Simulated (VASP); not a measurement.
# HfV2: accuracy against cost in the SCF solver and number of MPI ranks, part 2 of 3

A convergence test on HfV2: the SCF solver and number of MPI ranks. The series runs use LDA. The start is a cell from a database of measured crystal structures.

VASP 6.6.1; LDA, spin-polarised from a ferromagnetic start; plane waves and PAW (Hf_pv, V_sv).

Still holding for the runs below: The k-mesh is coarse for a metal.

So far. Step 3 (SCF solver: ALGO = Fast): Against the first of the series the energy stays within 0.01 meV an atom and the pressure within 0.01 GPa, after 17 cycles in 28 s. Step 4 (SCF solver: ALGO = VeryFast): Against the first of the series the energy stays within 0.01 meV an atom; the pressure moves by +0.01 GPa, after 23 cycles in 35 s.

## 5. SCF solver: ALGO = All

Input file INCAR:

```
SYSTEM = HfV2
PREC = Accurate
ENCUT = 400
EDIFF = 1E-06
NELM = 100
ISMEAR = -1
SIGMA = 0.05
LREAL = .FALSE.
ALGO = All
GGA = CA
NBANDS = 52
ISPIN = 2
MAGMOM = 0 0 2 2 2 2
LASPH = .TRUE.
LMAXMIX = 4
LORBIT = 11
LWAVE = .FALSE.
LCHARG = .FALSE.
KPAR = 8
ISIF = 2
```

Input file POSCAR:

```
HfV2
1.0
    0.0000000000      3.7060000000      3.7060000000
    3.7060000000      0.0000000000      3.7060000000
    3.7060000000      3.7060000000      0.0000000000
Hf V
2 4
Direct
    0.0000000000      0.0000000000      0.0000000000
    0.2500000000      0.2500000000      0.2500000000
    0.6250000000      0.6250000000      0.6250000000
    0.1250000000      0.6250000000      0.6250000000
    0.6250000000      0.6250000000      0.1250000000
    0.6250000000      0.1250000000      0.6250000000
```

Input file KPOINTS:

```
Automatic mesh
0
Gamma
5 5 5
0 0 0
```

PAW data sets: Hf_pv and V_sv (PBE family, release 64).

On the command line:

```sh
> mpirun -np 8 vasp_std
```

Output:

```text
[... set-up lines as in an earlier step ...]
 entering main loop
       N       E                     dE             d eps       ncg     rms           ort
DAV:   1     0.788976386852E+03    0.78898E+03   -0.37360E+04   520   0.131E+03
DAV:   2    -0.253011654758E+02   -0.81428E+03   -0.78785E+03   520   0.450E+02
DAV:   3    -0.652060535077E+02   -0.39905E+02   -0.37304E+02   520   0.102E+02
DAV:   4    -0.665488493069E+02   -0.13428E+01   -0.13173E+01   520   0.154E+01
DAV:   5    -0.665774221016E+02   -0.28573E-01   -0.28532E-01   520   0.229E+00
SDA:   6    -0.403046981377E+02    0.26273E+02   -0.28532E-01   520   0.178E+03   0.000E+00
 gam= 0.000 g(H,U,f)=  0.107E+03 0.640E+02 0.670E+01 ort(H,U,f) = 0.000E+00 0.000E+00 0.000E+00
 gam= 0.000 trial= 0.400  step=  0.1697 mean=  0.4000
CGA:   7    -0.579789461587E+02   -0.17674E+02   -0.15104E+02   520   0.941E+01   0.148E+02
 gam= 0.053 g(H,U,f)=  0.731E+01 0.162E+01 0.493E+00 ort(H,U,f) = 0.246E+01 0.984E+01 0.254E+01
 gam= 0.053 trial= 0.377  step=  0.2743 mean=  0.3770
[...]
gam= 0.644 trial= 0.433  step=  0.4117 mean=  0.4326
CGA:  30    -0.607788491693E+02   -0.43222E-05   -0.43224E-05   520   0.191E-04  -0.186E-08
 gam= 0.908 g(H,U,f)=  0.128E-04 0.425E-05 0.202E-05 ort(H,U,f) =-0.246E-05-0.217E-05 0.463E-05
 gam= 0.908 trial= 0.431  step=  0.4647 mean=  0.4305
CGA:  31    -0.607788536010E+02   -0.44316E-05   -0.44320E-05   520   0.821E-05  -0.193E-08
 gam= 0.431 g(H,U,f)=  0.703E-05 0.506E-06 0.680E-06 ort(H,U,f) =-0.332E-05-0.448E-06 0.377E-05
 gam= 0.431 trial= 0.434  step=  0.6156 mean=  0.4339
CGA:  32    -0.607788561277E+02   -0.25268E-05   -0.25278E-05   520   0.517E-05  -0.356E-08
 gam= 0.629 g(H,U,f)=  0.412E-05 0.726E-06 0.325E-06 ort(H,U,f) =-0.124E-05-0.783E-07 0.132E-05
 gam= 0.629 trial= 0.452  step=  0.3955 mean=  0.4521
CGA:  33    -0.607788571495E+02   -0.10218E-05   -0.10214E-05   520   0.410E-05   0.206E-08
 gam= 0.794 g(H,U,f)=  0.259E-05 0.123E-05 0.283E-06 ort(H,U,f) =-0.263E-06-0.397E-06 0.662E-06
 gam= 0.794 trial= 0.446  step=  0.4323 mean=  0.4464
CGA:  34    -0.607788580371E+02   -0.88760E-06   -0.88746E-06   520   0.149E-05  -0.515E-09
 gam= 0.362 g(H,U,f)=  0.137E-05 0.841E-07 0.364E-07 ort(H,U,f) =-0.453E-06 0.136E-06 0.317E-06
 gam= 0.362 trial= 0.445  step=  0.6228 mean=  0.4450
 final diagonalization occupied
   1 F= -.60778858E+02 E0= -.60726956E+02  d E =-.103803E+00  mag=    -0.0002
```

The job ended after 47 s (8 MPI ranks of AMD EPYC 7R43, shared host; peak memory 1.9 GiB).

Parts of OUTCAR (step 5):

```text
  Total      -10.1742167    -10.1742167    -10.1742167      0.0000000      0.0000000      0.0000000
  in kB     -160.1272795   -160.1272795   -160.1272795      0.0000000      0.0000000      0.0000000
  external PRESSURE =    -160.1272795 kB  Pullay stress =       0.0000000 kB

 POSITION                                       TOTAL-FORCE (eV/Angst)
 -----------------------------------------------------------------------------------
      0.00000      0.00000      0.00000        -0.000000     -0.000000     -0.000000
      1.85300      1.85300      1.85300         0.000000      0.000000      0.000000
      4.63250      4.63250      4.63250        -0.000000      0.000000     -0.000000
      4.63250      2.77950      2.77950        -0.000000      0.000000     -0.000000
      2.77950      2.77950      4.63250        -0.000000      0.000000     -0.000000
      2.77950      4.63250      2.77950        -0.000000      0.000000     -0.000000
 -----------------------------------------------------------------------------------
    total drift:                                0.000000      0.000000      0.000000

  FREE ENERGIE OF THE ION-ELECTRON SYSTEM (eV)
  ---------------------------------------------------
  free  energy   TOTEN  =       -60.7788580371 eV

  energy  without entropy=      -60.6750548956  energy(sigma->0) =      -60.72695647

 magnetization (x)
# of ion       s       p       d       tot
------------------------------------------
    1       -0.000  -0.000  -0.000  -0.000
    2       -0.000  -0.000  -0.000  -0.000
    3        0.000  -0.000   0.000   0.000
    4        0.000  -0.000   0.000   0.000
    5        0.000  -0.000   0.000   0.000
    6        0.000  -0.000   0.000   0.000
--------------------------------------------------
tot         -0.000  -0.000  -0.000  -0.000

[... 2 parts as in an earlier step ...]

[... 1 further part left out ...]
[key lines of the parts left out:]
E-fermi :   6.5292
```

Against the first of the series the energy stays within 0.01 meV an atom and the pressure within 0.01 GPa, after 34 cycles in 47 s.

## 6. SCF solver: ALGO = Damped

Changes to INCAR since step 5:

```diff
@@ -8,3 +8,3 @@
 LREAL = .FALSE.
-ALGO = All
+ALGO = Damped
 GGA = CA
```

POSCAR is that of step 5.

KPOINTS is that of step 5.

On the command line:

```sh
> mpirun -np 8 vasp_std
```

Output:

```text
[... set-up lines as in an earlier step ...]
 entering main loop
       N       E                     dE             d eps       ncg     rms           ort
DAV:   1     0.115405105012E+04    0.11541E+04   -0.34061E+04   520   0.131E+03
DAV:   2     0.136423457533E+03   -0.10176E+04   -0.10013E+04   520   0.522E+02
DAV:   3    -0.365547088195E+02   -0.17298E+03   -0.16441E+03   520   0.219E+02
DAV:   4    -0.611058809792E+02   -0.24551E+02   -0.23004E+02   520   0.781E+01
[...]
DMP:  52    -0.607788545139E+02   -0.13084E-05   -0.12324E-05   520   0.208E-05   0.261E-05
DMP:  53    -0.607788555229E+02   -0.10090E-05   -0.95406E-06   520   0.163E-05   0.197E-05
DMP:  54    -0.607788563034E+02   -0.78052E-06   -0.72677E-06   520   0.124E-05   0.152E-05
 final diagonalization occupied
   1 F= -.60778856E+02 E0= -.60726958E+02  d E =-.103796E+00  mag=     0.0114
```

The job ended after 53 s (8 MPI ranks; peak memory 1.9 GiB).

Parts of OUTCAR (step 6):

```text
  Total      -10.1772131    -10.1772131    -10.1772131     -0.0000000      0.0000000      0.0000000
  in kB     -160.1744381   -160.1744381   -160.1744381     -0.0000000      0.0000000      0.0000000
  external PRESSURE =    -160.1744381 kB  Pullay stress =       0.0000000 kB

 POSITION                                       TOTAL-FORCE (eV/Angst)
 -----------------------------------------------------------------------------------
      0.00000      0.00000      0.00000        -0.000000     -0.000000     -0.000000
      1.85300      1.85300      1.85300         0.000000      0.000000      0.000000
      4.63250      4.63250      4.63250         0.000000      0.000000      0.000000
      4.63250      2.77950      2.77950         0.000000      0.000000      0.000000
      2.77950      2.77950      4.63250         0.000000      0.000000      0.000000
      2.77950      4.63250      2.77950         0.000000      0.000000      0.000000
 -----------------------------------------------------------------------------------
    total drift:                                0.000000      0.000000      0.000000

  FREE ENERGIE OF THE ION-ELECTRON SYSTEM (eV)
  ---------------------------------------------------
  free  energy   TOTEN  =       -60.7788563034 eV

  energy  without entropy=      -60.6750601691  energy(sigma->0) =      -60.72695824

 magnetization (x)
# of ion       s       p       d       tot
------------------------------------------
    1       -0.000   0.000   0.000   0.001
    2       -0.000   0.000   0.000   0.001
    3        0.000   0.000   0.002   0.002
    4        0.000   0.000   0.002   0.002
    5        0.000   0.000   0.002   0.002
    6        0.000   0.000   0.002   0.002
--------------------------------------------------
tot          0.000   0.002   0.007   0.008

[... 2 parts as in an earlier step ...]

[... 1 further part left out ...]
[key lines of the parts left out:]
E-fermi :   6.5291
```

Against the first of the series the energy stays within 0.01 meV an atom and the pressure within 0.01 GPa, after 54 cycles in 53 s.

## 7. SCF solver: AMIX = 0.1, BMIX = 0.01

Changes to INCAR since step 6:

```diff
@@ -8,3 +8,3 @@
 LREAL = .FALSE.
-ALGO = Damped
+ALGO = Normal
 GGA = CA
@@ -20 +20,3 @@
 ISIF = 2
+AMIX = 0.1
+BMIX = 0.01
```

POSCAR is that of step 6.

KPOINTS is that of step 6.

On the command line:

```sh
> mpirun -np 8 vasp_std
```

Output:

```text
[... set-up lines as in an earlier step ...]
 entering main loop
       N       E                     dE             d eps       ncg     rms          rms(c)
[... 5 cycles as in an earlier step ...]
DAV:   6    -0.634931536143E+02    0.30843E+01   -0.65840E+00  2608   0.121E+01    0.670E+01
DAV:   7    -0.616981682834E+02    0.17950E+01   -0.49977E+00  2256   0.119E+01    0.415E+01
DAV:   8    -0.607770897433E+02    0.92108E+00   -0.60312E+00  2372   0.104E+01    0.252E+01
DAV:   9    -0.611476912643E+02   -0.37060E+00   -0.19360E+00  2540   0.604E+00    0.122E+01
[...]
DAV:  18    -0.607788643452E+02    0.11032E-05   -0.38641E-05  2524   0.320E-02    0.391E-02
DAV:  19    -0.607788591607E+02    0.51845E-05   -0.90441E-06  2176   0.107E-02    0.232E-02
DAV:  20    -0.607788588247E+02    0.33597E-06   -0.41206E-06  1772   0.641E-03
   1 F= -.60778859E+02 E0= -.60726972E+02  d E =-.103773E+00  mag=     0.0010
```

Run time: 30 s. Hardware: 8 MPI ranks; peak memory 1.9 GiB; 3.9 min of CPU time.

From OUTCAR (step 7):

```text
  Total      -10.1634003    -10.1634003    -10.1634003      0.0000000      0.0000000     -0.0000000
  in kB     -159.9570448   -159.9570448   -159.9570448      0.0000000      0.0000000     -0.0000000
  external PRESSURE =    -159.9570448 kB  Pullay stress =       0.0000000 kB

 POSITION                                       TOTAL-FORCE (eV/Angst)
 -----------------------------------------------------------------------------------
      0.00000      0.00000      0.00000         0.000000      0.000000      0.000000
      1.85300      1.85300      1.85300        -0.000000     -0.000000     -0.000000
      4.63250      4.63250      4.63250         0.000000      0.000000      0.000000
      4.63250      2.77950      2.77950         0.000000      0.000000      0.000000
      2.77950      2.77950      4.63250         0.000000      0.000000      0.000000
      2.77950      4.63250      2.77950         0.000000      0.000000      0.000000
 -----------------------------------------------------------------------------------
    total drift:                                0.000000      0.000000      0.000000

  FREE ENERGIE OF THE ION-ELECTRON SYSTEM (eV)
  ---------------------------------------------------
  free  energy   TOTEN  =       -60.7788588247 eV

  energy  without entropy=      -60.6750856348  energy(sigma->0) =      -60.72697223

[... 3 parts as in an earlier step ...]

[... 1 further part left out ...]
[key lines of the parts left out:]
E-fermi :   6.5290
```

Against the first of the series the energy stays within 0.01 meV an atom; the pressure moves by +0.02 GPa, after 20 cycles in 30 s.

## 8. SCF solver: AMIX = 0.8

Changes to INCAR since step 7:

```diff
@@ -20,3 +20,2 @@
 ISIF = 2
-AMIX = 0.1
-BMIX = 0.01
+AMIX = 0.8
```

POSCAR is that of step 7.

KPOINTS is that of step 7.

On the command line:

```sh
> mpirun -np 8 vasp_std
```

Output:

```text
[... set-up lines as in an earlier step ...]
 entering main loop
       N       E                     dE             d eps       ncg     rms          rms(c)
[... 5 cycles as in an earlier step ...]
DAV:   6    -0.997325124963E+02   -0.33155E+02   -0.30128E+02  2396   0.817E+01    0.607E+01
DAV:   7    -0.908627296556E+02    0.88698E+01   -0.46878E+02  2916   0.969E+01    0.797E+01
DAV:   8    -0.643269966010E+02    0.26536E+02   -0.11967E+02  2620   0.391E+01    0.361E+01
DAV:   9    -0.613438089781E+02    0.29832E+01   -0.18612E+01  2636   0.209E+01    0.154E+01
[...]
DAV:  21    -0.607788524524E+02   -0.62118E-06   -0.27561E-05  2216   0.186E-02    0.432E-02
DAV:  22    -0.607788584490E+02   -0.59966E-05   -0.62193E-06  1900   0.107E-02    0.205E-02
DAV:  23    -0.607788587568E+02   -0.30781E-06   -0.95496E-07  1216   0.363E-03
   1 F= -.60778859E+02 E0= -.60726965E+02  d E =-.103788E+00  mag=    -0.0007
```

Wall time 33 s (8 MPI ranks); peak memory 1.9 GiB.

From OUTCAR (step 8):

```text
  Total      -10.1752461    -10.1752461    -10.1752461      0.0000000      0.0000000      0.0000000
  in kB     -160.1434804   -160.1434804   -160.1434804      0.0000000      0.0000000      0.0000000
  external PRESSURE =    -160.1434804 kB  Pullay stress =       0.0000000 kB

 POSITION                                       TOTAL-FORCE (eV/Angst)
 -----------------------------------------------------------------------------------
      0.00000      0.00000      0.00000         0.000000      0.000000      0.000000
      1.85300      1.85300      1.85300        -0.000000     -0.000000     -0.000000
      4.63250      4.63250      4.63250        -0.000000     -0.000000      0.000000
      4.63250      2.77950      2.77950        -0.000000     -0.000000      0.000000
      2.77950      2.77950      4.63250        -0.000000     -0.000000      0.000000
      2.77950      4.63250      2.77950        -0.000000     -0.000000      0.000000
 -----------------------------------------------------------------------------------
    total drift:                                0.000000      0.000000      0.000000

  FREE ENERGIE OF THE ION-ELECTRON SYSTEM (eV)
  ---------------------------------------------------
  free  energy   TOTEN  =       -60.7788587568 eV

  energy  without entropy=      -60.6750706958  energy(sigma->0) =      -60.72696473

 magnetization (x)
# of ion       s       p       d       tot
------------------------------------------
    1       -0.000  -0.000  -0.000  -0.000
    2       -0.000  -0.000  -0.000  -0.000
    3       -0.000  -0.000  -0.000  -0.000
    4       -0.000  -0.000  -0.000  -0.000
    5       -0.000  -0.000  -0.000  -0.000
    6       -0.000  -0.000  -0.000  -0.000
--------------------------------------------------
tot         -0.000  -0.000  -0.001  -0.001

[... 2 parts as in an earlier step ...]

[... 1 further part left out ...]
[key lines of the parts left out:]
E-fermi :   6.5291
```

Against the first of the series the energy stays within 0.01 meV an atom and the pressure within 0.01 GPa, after 23 cycles in 33 s.

## 9. SCF solver: IMIX = 1, AMIX = 0.2

Changes to INCAR since step 8:

```diff
@@ -20,2 +20,3 @@
 ISIF = 2
-AMIX = 0.8
+IMIX = 1
+AMIX = 0.2
```

POSCAR is that of step 8.

KPOINTS is that of step 8.

On the command line:

```sh
> mpirun -np 8 vasp_std
```

Output:

```text
[... set-up lines as in an earlier step ...]
 entering main loop
       N       E                     dE             d eps       ncg     rms          rms(c)
[... 5 cycles as in an earlier step ...]
DAV:   6    -0.627299314859E+02    0.38475E+01   -0.18899E+01  2568   0.209E+01    0.472E+01
DAV:   7    -0.616016266039E+02    0.11283E+01   -0.19575E+00  2552   0.470E+00    0.420E+01
DAV:   8    -0.611123573642E+02    0.48927E+00   -0.88121E-01  2256   0.482E+00    0.324E+01
DAV:   9    -0.609169574040E+02    0.19540E+00   -0.22709E-01  2468   0.166E+00    0.268E+01
[...]
DAV:  30    -0.607788616112E+02    0.17345E-05   -0.71079E-07  1204   0.436E-03    0.199E-01
DAV:  31    -0.607788605381E+02    0.10732E-05   -0.48740E-07  1160   0.369E-03    0.158E-01
DAV:  32    -0.607788598789E+02    0.65921E-06   -0.34968E-07  1124   0.313E-03
   1 F= -.60778860E+02 E0= -.60726958E+02  d E =-.103804E+00  mag=     0.0030
```

Run time: 44 s. Hardware: 8 MPI ranks; peak memory 1.4 GiB; 5.8 min of CPU time.

OUTCAR, selected parts (step 9):

```text
  Total      -10.1501998    -10.1501998    -10.1501998     -0.0000000      0.0000000      0.0000000
  in kB     -159.7492887   -159.7492887   -159.7492887     -0.0000000      0.0000000      0.0000000
  external PRESSURE =    -159.7492887 kB  Pullay stress =       0.0000000 kB

 POSITION                                       TOTAL-FORCE (eV/Angst)
 -----------------------------------------------------------------------------------
      0.00000      0.00000      0.00000         0.000000     -0.000000      0.000000
      1.85300      1.85300      1.85300        -0.000000      0.000000     -0.000000
      4.63250      4.63250      4.63250         0.000000      0.000000      0.000000
      4.63250      2.77950      2.77950         0.000000      0.000000      0.000000
      2.77950      2.77950      4.63250         0.000000      0.000000      0.000000
      2.77950      4.63250      2.77950         0.000000      0.000000      0.000000
 -----------------------------------------------------------------------------------
    total drift:                                0.000000      0.000000      0.000000

  FREE ENERGIE OF THE ION-ELECTRON SYSTEM (eV)
  ---------------------------------------------------
  free  energy   TOTEN  =       -60.7788598789 eV

  energy  without entropy=      -60.6750555202  energy(sigma->0) =      -60.72695770

 magnetization (x)
# of ion       s       p       d       tot
------------------------------------------
    1       -0.000   0.000  -0.000  -0.000
    2       -0.000   0.000  -0.000  -0.000
    3        0.000   0.000   0.001   0.001
    4        0.000   0.000   0.001   0.001
    5        0.000   0.000   0.001   0.001
    6        0.000   0.000   0.001   0.001
--------------------------------------------------
tot          0.000   0.000   0.002   0.002

[... 2 parts as in an earlier step ...]

[... 1 further part left out ...]
[key lines of the parts left out:]
E-fermi :   6.5292
```

Against the first of the series the energy stays within 0.01 meV an atom; the pressure moves by +0.04 GPa, after 32 cycles in 44 s.

## 10. The SCF solver series as a table

This step: convergence of LDA results with the solver; plane waves and PAW (VASP 6.6.1).

Derived from the runs above.

Differences are taken from the run with ALGO = Normal. Results of the series, by row:

| setting | status | energy less the reference (meV/atom) | pressure (GPa) | moment (μB) | SCF cycles | wall time (s) |
| --- | --- | --- | --- | --- | --- | --- |
| ALGO = Normal | converged | 0 | -16.01 | -6.00e-4 | 16 | 25 |
| ALGO = Fast | converged | -1.75e-4 | -16.02 | 5.00e-4 | 17 | 28 |
| ALGO = VeryFast | converged | -2.43e-4 | -16.01 | 0.0011 | 23 | 35 |
| ALGO = All | converged | 7.63e-4 | -16.01 | -2.00e-4 | 34 | 47 |
| ALGO = Damped | converged | 4.68e-4 | -16.02 | 0.0114 | 54 | 53 |
| AMIX = 0.1, BMIX = 0.01 | converged | -0.001863 | -16 | 0.001 | 20 | 30 |
| AMIX = 0.8 | converged | -6.13e-4 | -16.01 | -7.00e-4 | 23 | 33 |
| IMIX = 1, AMIX = 0.2 | converged | 5.58e-4 | -15.97 | 0.003 | 32 | 44 |

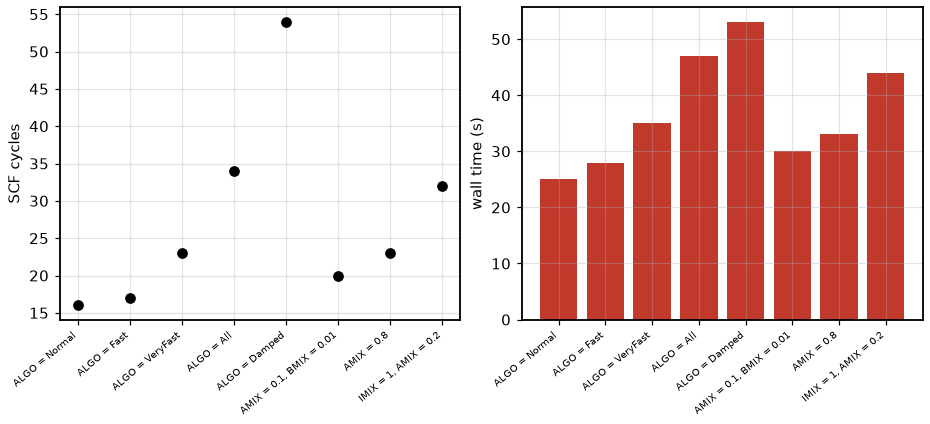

The SCF cycles and the wall time by setting.

(Continued in part 3 of 3.)

[Lines on the potential files, build, host, timing and source positions are cut from VASP's logs without a mark.]

[Logs are printed without paths, hosts, clocks, repeated set-up lines and the standing remarks that a program may print on its own settings, such as how far it seeks lower states.]

[Hosts, paths, dates, database ids (printed as entryN), source tags and the programs' standing remarks are cut or masked in the printed files.]

[A measured line is paired with the nearest computed mode of its activity, which favours agreement.]

[In band tables of VASP the shares of atoms and orbitals are scaled to a sum of 1 inside the atoms' spheres.]
